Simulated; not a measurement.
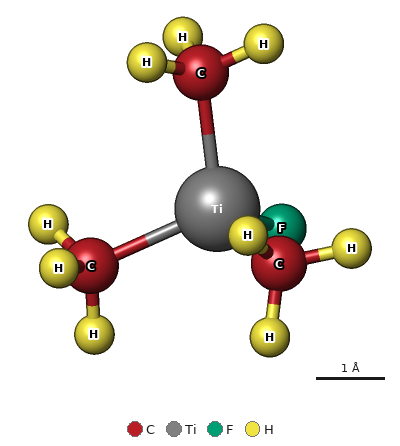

*The input geometry (ball-and-stick view, seen at a tilt). Sticks mark near contacts.*

Bond lengths as drawn: C–H 1.09 to 1.10 Å, C–Ti 2.06 Å and F–Ti 1.76 Å.

# Run report: C₃H₉FTi, molecular dynamics (part 1 of 2)

C₃H₉FTi, computed with RKS BLYP/def2-SVP.

The geometry comes from this level: PBE0-D4/def2-TZVP. Figures and captions count atoms from 1; the log counts them from 0 in places.

### The input
```yaml
crystal:
  periodic: [false, false, false]
  atoms:
    - {symbol: C, position_ang: [-1.584972, 1.088356, -0.028030]}
    - {symbol: Ti, position_ang: [0.306815, 0.357022, -0.370151]}
    - {symbol: C, position_ang: [1.252000, 0.188339, 1.448905]}
    - {symbol: C, position_ang: [0.113797, -1.535298, -1.152956]}
    - {symbol: F, position_ang: [1.207451, 1.407199, -1.460133]}
    - {symbol: H, position_ang: [-2.201292, 0.301829, 0.422147]}
    - {symbol: H, position_ang: [-1.533267, 1.936249, 0.664254]}
    - {symbol: H, position_ang: [-2.054260, 1.421092, -0.959247]}
    - {symbol: H, position_ang: [1.590216, 1.164685, 1.810044]}
    - {symbol: H, position_ang: [0.557405, -0.242207, 2.179132]}
    - {symbol: H, position_ang: [2.120132, -0.473535, 1.354189]}
    - {symbol: H, position_ang: [-0.209959, -2.222583, -0.363185]}
    - {symbol: H, position_ang: [1.062802, -1.889317, -1.567746]}
    - {symbol: H, position_ang: [-0.639769, -1.531030, -1.948420]}
basis:
  gaussian: {orbitals: def2-SVP}
hamiltonian: {xc: {name: BLYP}}
md: {timestep: 1 fs, n_steps: 20, ensemble: nve, temperature: 300, initial_velocities: maxwell_boltzmann, seed: 657}
```

Run as:
```bash
dft run in.yaml --threads 8 --pin off --events-out ev --progress --plain --max-ram 18278MiB
```

### What the program printed
```
Functional definition: BLYP
  name "BLYP"
  cite "Becke, Phys. Rev. A 38, 3098 (1988) doi:10.1103/PhysRevA.38.3098"
  cite "Lee, Yang & Parr, Phys. Rev. B 37, 785 (1988) doi:10.1103/PhysRevB.37.785"
  parameter beta = 0.0042
  parameter a = 0.04918
  parameter b = 0.132
  parameter c = 0.2533
  parameter d = 0.349
  exchange = b88_x(beta = beta)
  correlation = lyp_c(a = a, b = b, c = c, d = d)
1524 factors; their error is unknown
mean field evaluation 1: about -29054.6693 eV, gradient 1.1e2 eV
mean field evaluation 2: about -28592.8487 eV, gradient 4.0e2 eV
mean field evaluation 4: about -29057.4487 eV, gradient 1.1e2 eV
mean field evaluation 8: about -29082.6754 eV, gradient 8.8e-1 eV
mean field evaluation 16: about -29082.6261 eV, gradient 5.9e-3 eV
mean field -29082.62613692 eV, -1068.7667976197 hartree, gradient 9.0e-6 eV, S^2 0.000000; 0 other end points of the search recorded, 0 dependent functions left out
the calculation of the forces begins
reference -29082.62663722 eV, -1068.7668160055 hartree; 29, 29 occupied and 103, 103 virtual orbitals, 1524 factors
md step     0: t =     0.00 fs  T =   300.0 K  F+E_penalty+E_count = -29082.62613692 eV  E_kin = 0.465336 eV  conserved = -29082.16080092 eV  (34 SCF iters)
these checks for a lower state are left out or cut short: starts, cluster_reference, orbital_swaps, neighbouring_geometries, increment
1524 factors; their error is unknown
mean field -29082.56167212 eV, -1068.7644285822 hartree, gradient 1.8e-5 eV, S^2 0.000000; 0 other end points of the search recorded, 0 dependent functions left out
[... from here on the field's lines of each further geometry are left out, up to the last ...]
md step     1: t =     1.00 fs  T =   262.1 K  F+E_penalty+E_count = -29082.56167212 eV  E_kin = 0.406561 eV  conserved = -29082.15511151 eV  (34 SCF iters)
md step     2: t =     2.00 fs  T =   220.4 K  F+E_penalty+E_count = -29082.49072755 eV  E_kin = 0.341931 eV  conserved = -29082.14879607 eV  (34 SCF iters)
md step     3: t =     3.00 fs  T =   222.0 K  F+E_penalty+E_count = -29082.49771315 eV  E_kin = 0.344373 eV  conserved = -29082.15334011 eV  (34 SCF iters)
md step     4: t =     4.00 fs  T =   236.0 K  F+E_penalty+E_count = -29082.52444396 eV  E_kin = 0.366130 eV  conserved = -29082.15831420 eV  (34 SCF iters)
md step     5: t =     5.00 fs  T =   219.0 K  F+E_penalty+E_count = -29082.49618972 eV  E_kin = 0.339757 eV  conserved = -29082.15643226 eV  (34 SCF iters)
md step     6: t =     6.00 fs  T =   179.2 K  F+E_penalty+E_count = -29082.43072345 eV  E_kin = 0.277890 eV  conserved = -29082.15283382 eV  (34 SCF iters)
md step     7: t =     7.00 fs  T =   147.7 K  F+E_penalty+E_count = -29082.37991875 eV  E_kin = 0.229056 eV  conserved = -29082.15086249 eV  (34 SCF iters)
md step     8: t =     8.00 fs  T =   145.6 K  F+E_penalty+E_count = -29082.37631064 eV  E_kin = 0.225875 eV  conserved = -29082.15043525 eV  (34 SCF iters)
md step     9: t =     9.00 fs  T =   176.4 K  F+E_penalty+E_count = -29082.42603270 eV  E_kin = 0.273685 eV  conserved = -29082.15234819 eV  (34 SCF iters)
md step    10: t =    10.00 fs  T =   218.9 K  F+E_penalty+E_count = -29082.49697162 eV  E_kin = 0.339596 eV  conserved = -29082.15737602 eV  (34 SCF iters)
md step    11: t =    11.00 fs  T =   229.4 K  F+E_penalty+E_count = -29082.51661309 eV  E_kin = 0.355754 eV  conserved = -29082.16085892 eV  (34 SCF iters)
md step    12: t =    12.00 fs  T =   186.8 K  F+E_penalty+E_count = -29082.44539661 eV  E_kin = 0.289765 eV  conserved = -29082.15563153 eV  (34 SCF iters)
md step    13: t =    13.00 fs  T =   141.4 K  F+E_penalty+E_count = -29082.36723499 eV  E_kin = 0.219366 eV  conserved = -29082.14786921 eV  (34 SCF iters)
md step    14: t =    14.00 fs  T =   151.6 K  F+E_penalty+E_count = -29082.38771631 eV  E_kin = 0.235198 eV  conserved = -29082.15251878 eV  (35 SCF iters)
md step    15: t =    15.00 fs  T =   184.8 K  F+E_penalty+E_count = -29082.44607444 eV  E_kin = 0.286678 eV  conserved = -29082.15939648 eV  (34 SCF iters)
md step    16: t =    16.00 fs  T =   181.3 K  F+E_penalty+E_count = -29082.43917139 eV  E_kin = 0.281235 eV  conserved = -29082.15793599 eV  (34 SCF iters)
md step    17: t =    17.00 fs  T =   142.9 K  F+E_penalty+E_count = -29082.37507886 eV  E_kin = 0.221591 eV  conserved = -29082.15348764 eV  (34 SCF iters)
md step    18: t =    18.00 fs  T =   107.1 K  F+E_penalty+E_count = -29082.31672395 eV  E_kin = 0.166189 eV  conserved = -29082.15053504 eV  (34 SCF iters)
md step    19: t =    19.00 fs  T =   104.4 K  F+E_penalty+E_count = -29082.31159436 eV  E_kin = 0.162004 eV  conserved = -29082.14959062 eV  (24 SCF iters)
the calculation of the forces begins
reference -29082.37480056 eV, -1068.7575611789 hartree; 29, 29 occupied and 103, 103 virtual orbitals, 1524 factors
1524 factors; their error is unknown
mean field evaluation 192: about -29082.3743 eV, gradient 1.0e-4 eV
mean field -29082.37429809 eV, -1068.7575427133 hartree, gradient 2.2e-5 eV, S^2 0.000000; 1 other end points of the search recorded, 0 dependent functions left out
the calculation of the forces begins
reference -29082.37480056 eV, -1068.7575611789 hartree; 29, 29 occupied and 103, 103 virtual orbitals, 1524 factors
md step    20: t =    20.00 fs  T =   143.6 K  F+E_penalty+E_count = -29082.37429809 eV  E_kin = 0.222713 eV  conserved = -29082.15158497 eV  (35 SCF iters)
```

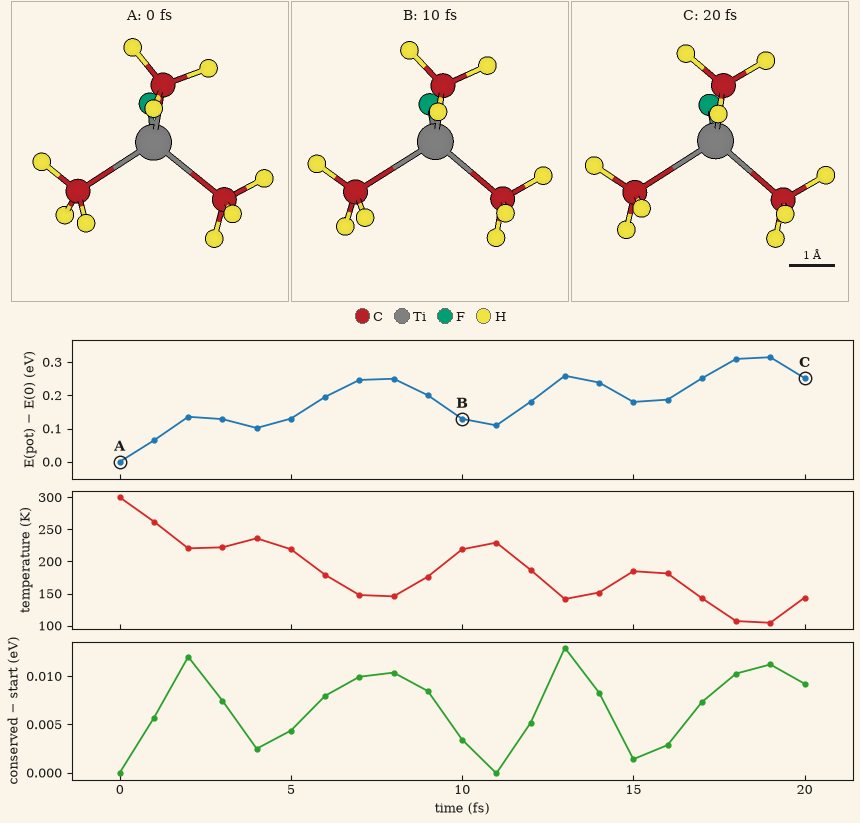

*Frames of the molecular dynamics (ball-and-stick, seen at a tilt) above the curves, on which the letters mark them.*

The trajectory kept here has 21 frames over 20 fs. The temperature starts at 300 K, ranges from 104 to 300 K and averages 163 K over the second half. The potential energy ends 0.252 eV above its first value. The conserved quantity stays within 0.013 eV. After an unweighted best fit of the last frame on the first, the root-mean-square displacement is 0.20 Å, and H10 has moved furthest (0.42 Å).

```
Total energy: -29082.37480056 eV, -1068.7575611789 hartree
Atom 0 at    -1.551533     1.111783    -0.014548 Å, force    -0.846123    -0.318517    -0.114346 eV/Å
Atom 1 at     0.287380     0.363509    -0.417141 Å, force     1.342791    -0.135501     0.998463 eV/Å
Atom 2 at     1.295379     0.158337     1.520729 Å, force     0.455864     2.612189    -0.683908 eV/Å
Atom 3 at     0.078278    -1.594688    -1.116823 Å, force     0.241538    -0.033596     0.177351 eV/Å
Atom 4 at     1.218805     1.456762    -1.444468 Å, force    -0.106347    -0.144989    -0.082632 eV/Å
Atom 5 at    -2.063089     0.261360     0.514899 Å, force     0.168155     0.306426     0.112631 eV/Å
Atom 6 at    -1.522502     2.027284     0.626096 Å, force    -0.193824    -0.178289    -0.315962 eV/Å
Atom 7 at    -2.116628     1.218152    -0.982582 Å, force     0.218919     0.389994     0.385129 eV/Å
Atom 8 at     1.397865     1.188900     2.107422 Å, force    -0.511477    -1.778967    -0.870100 eV/Å
Atom 9 at     0.702301    -0.585797     2.012955 Å, force    -0.872873    -0.679379     0.988284 eV/Å
Atom 10 at     2.318701    -0.237525     1.447911 Å, force     0.354314    -0.138004    -0.278238 eV/Å
Atom 11 at    -0.361561    -2.200043    -0.282793 Å, force    -0.168898     0.158127    -0.306039 eV/Å
Atom 12 at     1.081792    -2.032537    -1.316282 Å, force     0.016085     0.093997    -0.117442 eV/Å
Atom 13 at    -0.528061    -1.630813    -2.047326 Å, force    -0.098124    -0.153492     0.106811 eV/Å
Dipole moment:    -0.214340    -0.153720     0.067124 e Å
```

### Trajectory as extended XYZ (Å, eV, eV/Å), 21 frames, from step=0 to step=20
```
14
Properties=species:S:1:pos:R:3:forces:R:3 step=0 time_fs=0.0 energy=-29082.62614 temperature=300.0
C    -1.5850    1.0884   -0.0280    0.1262  -0.0210  -0.0459
Ti    0.3068    0.3570   -0.3702    0.0906   0.1055  -0.1118
C     1.2520    0.1883    1.4489   -0.0382   0.0367  -0.1266
C     0.1138   -1.5353   -1.1530    0.0356   0.1321   0.0238
F     1.2075    1.4072   -1.4601    0.0640   0.0747  -0.0772
H    -2.2013    0.3018    0.4221   -0.2791  -0.4044   0.2186
H    -1.5333    1.9362    0.6643    0.0439   0.4185   0.3385
H    -2.0543    1.4211   -0.9592   -0.2238   0.1650  -0.4703
H     1.5902    1.1647    1.8100    0.1670   0.4930   0.1702
H     0.5574   -0.2422    2.1791   -0.3625  -0.2121   0.3380
H     2.1201   -0.4735    1.3542    0.4277  -0.3260  -0.0655
H    -0.2100   -2.2226   -0.3632   -0.1588  -0.3164   0.4092
H     1.0628   -1.8893   -1.5677    0.4803  -0.1666  -0.2070
H    -0.6398   -1.5310   -1.9484   -0.3728   0.0211  -0.3938
14
Properties=species:S:1:pos:R:3:forces:R:3 step=1 time_fs=1.0 energy=-29082.56167 temperature=262.1
C    -1.5788    1.0865   -0.0284    0.2131  -0.0302   0.0591
Ti    0.3034    0.3570   -0.3733    0.3104   0.1159   0.0004
C     1.2591    0.1906    1.4523   -0.8521  -1.8411  -0.1789
C     0.1136   -1.5363   -1.1490   -0.0264   0.1696  -0.1407
F     1.2086    1.4102   -1.4593    0.0274   0.0409  -0.0595
H    -2.1786    0.2986    0.4347   -0.3718  -0.4640   0.1995
H    -1.5388    1.9388    0.6512    0.0939   0.5363   0.4844
H    -2.0402    1.4227   -0.9539   -0.3792   0.1444  -0.6944
H     1.5528    1.1282    1.8314    0.7013   1.9167   0.6669
H     0.5431   -0.2541    2.1969    0.1891   0.0000  -0.2963
H     2.1409   -0.4737    1.3562    0.0880  -0.0682   0.0052
H    -0.2299   -2.2167   -0.3658   -0.1214  -0.3900   0.5095
H     1.0663   -1.8895   -1.5591    0.4336  -0.1843  -0.1634
H    -0.6392   -1.5396   -1.9478   -0.3059   0.0541  -0.3919
14
Properties=species:S:1:pos:R:3:forces:R:3 step=2 time_fs=2.0 energy=-29082.49073 temperature=220.4
C    -1.5724    1.0846   -0.0288    0.0956   0.0639   0.1741
Ti    0.3001    0.3571   -0.3765    0.5281   0.1337   0.1073
C     1.2656    0.1914    1.4556   -1.2434  -2.9452  -0.1953
C     0.1133   -1.5372   -1.1451   -0.1138   0.0322  -0.3049
F     1.2097    1.4132   -1.4585   -0.0077   0.0071  -0.0439
H    -2.1594    0.2909    0.4492   -0.3506  -0.3636   0.0952
H    -1.5434    1.9465    0.6427    0.1215   0.4645   0.4729
H    -2.0298    1.4256   -0.9553   -0.4224   0.0508  -0.6848
H     1.5222    1.1100    1.8592    0.9485   2.6272   0.9518
H     0.5306   -0.2660    2.2119    0.5961   0.1378  -0.7542
H     2.1625   -0.4744    1.3583   -0.2419   0.1949   0.0814
H    -0.2510   -2.2145   -0.3636   -0.0188  -0.3268   0.4398
H     1.0739   -1.8914   -1.5520    0.2452  -0.1551  -0.0642
H    -0.6416   -1.5476   -1.9510   -0.1364   0.0785  -0.2753
14
Properties=species:S:1:pos:R:3:forces:R:3 step=3 time_fs=3.0 energy=-29082.49771 temperature=222.0
C    -1.5660    1.0827   -0.0290   -0.1962   0.2702   0.2623
Ti    0.2968    0.3572   -0.3797    0.7414   0.1599   0.2044
C     1.2711    0.1898    1.4587   -1.1677  -2.5918   0.1392
C     0.1130   -1.5380   -1.1415   -0.2257  -0.2256  -0.4216
F     1.2109    1.4163   -1.4578   -0.0404  -0.0262  -0.0305
H    -2.1436    0.2798    0.4645   -0.2488  -0.1436  -0.0714
H    -1.5469    1.9586    0.6387    0.1319   0.2251   0.3250
H    -2.0234    1.4291   -0.9632   -0.3546  -0.1069  -0.4474
H     1.5006    1.1170    1.8960    0.8148   2.0384   0.6814
H     0.5238   -0.2765    2.2197    0.8105   0.1810  -0.9874
H     2.1818   -0.4734    1.3611   -0.4643   0.3843   0.1459
H    -0.2723   -2.2155   -0.3572    0.1357  -0.1599   0.2394
H     1.0839   -1.8949   -1.5455   -0.0147  -0.1001   0.0577
H    -0.6452   -1.5549   -1.9568    0.0780   0.0953  -0.0969
14
Properties=species:S:1:pos:R:3:forces:R:3 step=4 time_fs=4.0 energy=-29082.52444 temperature=236.0
C    -1.5597    1.0811   -0.0290   -0.5647   0.5352   0.3066
Ti    0.2937    0.3573   -0.3828    0.9484   0.1920   0.2897
C     1.2756    0.1861    1.4620   -0.8891  -1.2850   0.6937
C     0.1125   -1.5391   -1.1383   -0.3429  -0.5071  -0.4739
F     1.2120    1.4193   -1.4570   -0.0708  -0.0592  -0.0187
H    -2.1301    0.2673    0.4792   -0.1222   0.1152  -0.2523
H    -1.5490    1.9729    0.6379    0.1329  -0.0905   0.1132
H    -2.0205    1.4315   -0.9753   -0.2223  -0.2864  -0.0858
H     1.4868    1.1435    1.9394    0.5180   0.6825   0.0084
H     0.5247   -0.2854    2.2180    0.8374   0.1379  -1.0058
H     2.1966   -0.4686    1.3653   -0.5383   0.4648   0.1866
H    -0.2923   -2.2180   -0.3484    0.3031   0.0404  -0.0071
H     1.0937   -1.8993   -1.5385   -0.2619  -0.0447   0.1667
H    -0.6482   -1.5613   -1.9635    0.2724   0.1049   0.0786
14
Properties=species:S:1:pos:R:3:forces:R:3 step=5 time_fs=5.0 energy=-29082.49619 temperature=219.0
C    -1.5539    1.0799   -0.0288   -0.9036   0.7815   0.3097
Ti    0.2908    0.3574   -0.3859    1.1465   0.2247   0.3633
C     1.2794    0.1814    1.4658   -0.6262   0.1126   1.0799
C     0.1117   -1.5405   -1.1354   -0.4403  -0.7232  -0.4663
F     1.2131    1.4223   -1.4563   -0.0994  -0.0915  -0.0073
H    -2.1179    0.2558    0.4915   -0.0197   0.3344  -0.3990
H    -1.5500    1.9863    0.6382    0.1296  -0.3780  -0.0838
H    -2.0196    1.4312   -0.9883   -0.0839  -0.4379   0.2696
H     1.4780    1.1765    1.9829    0.2706  -0.5764  -0.6597
H     0.5337   -0.2929    2.2066    0.6799   0.0117  -0.8230
H     2.2063   -0.4594    1.3714   -0.4621   0.4358   0.1964
H    -0.3094   -2.2201   -0.3398    0.4402   0.2068  -0.2170
H     1.1010   -1.9041   -1.5298   -0.4304  -0.0079   0.2371
H    -0.6485   -1.5667   -1.9695    0.3988   0.1075   0.2001
14
Properties=species:S:1:pos:R:3:forces:R:3 step=6 time_fs=6.0 energy=-29082.43072 temperature=179.2
C    -1.5488    1.0794   -0.0283   -1.1387   0.9496   0.2794
Ti    0.2881    0.3576   -0.3888    1.3316   0.2506   0.4257
C     1.2827    0.1768    1.4704   -0.4044   1.2408   1.1038
C     0.1106   -1.5425   -1.1329   -0.4990  -0.8194  -0.4096
F     1.2141    1.4253   -1.4556   -0.1264  -0.1223   0.0039
H    -2.1058    0.2476    0.5000    0.0308   0.4626  -0.4785
H    -1.5496    1.9961    0.6376    0.1235  -0.5617  -0.2119
H    -2.0196    1.4267   -0.9987    0.0175  -0.5271   0.5228
H     1.4718    1.2040    2.0201    0.1191  -1.3848  -1.1119
H     0.5492   -0.3003    2.1874    0.3388  -0.2042  -0.4548
H     2.2116   -0.4460    1.3793   -0.2570   0.3159   0.1735
H    -0.3223   -2.2202   -0.3332    0.5151   0.2971  -0.3369
H     1.1042   -1.9090   -1.5189   -0.4834  -0.0004   0.2570
H    -0.6450   -1.5711   -1.9735    0.4325   0.1033   0.2376
```

The run behind this (14 atoms in its input) took 24 s of wall time on 8 threads of Arm Neoverse V1. The host was shared, and the program was a development build.
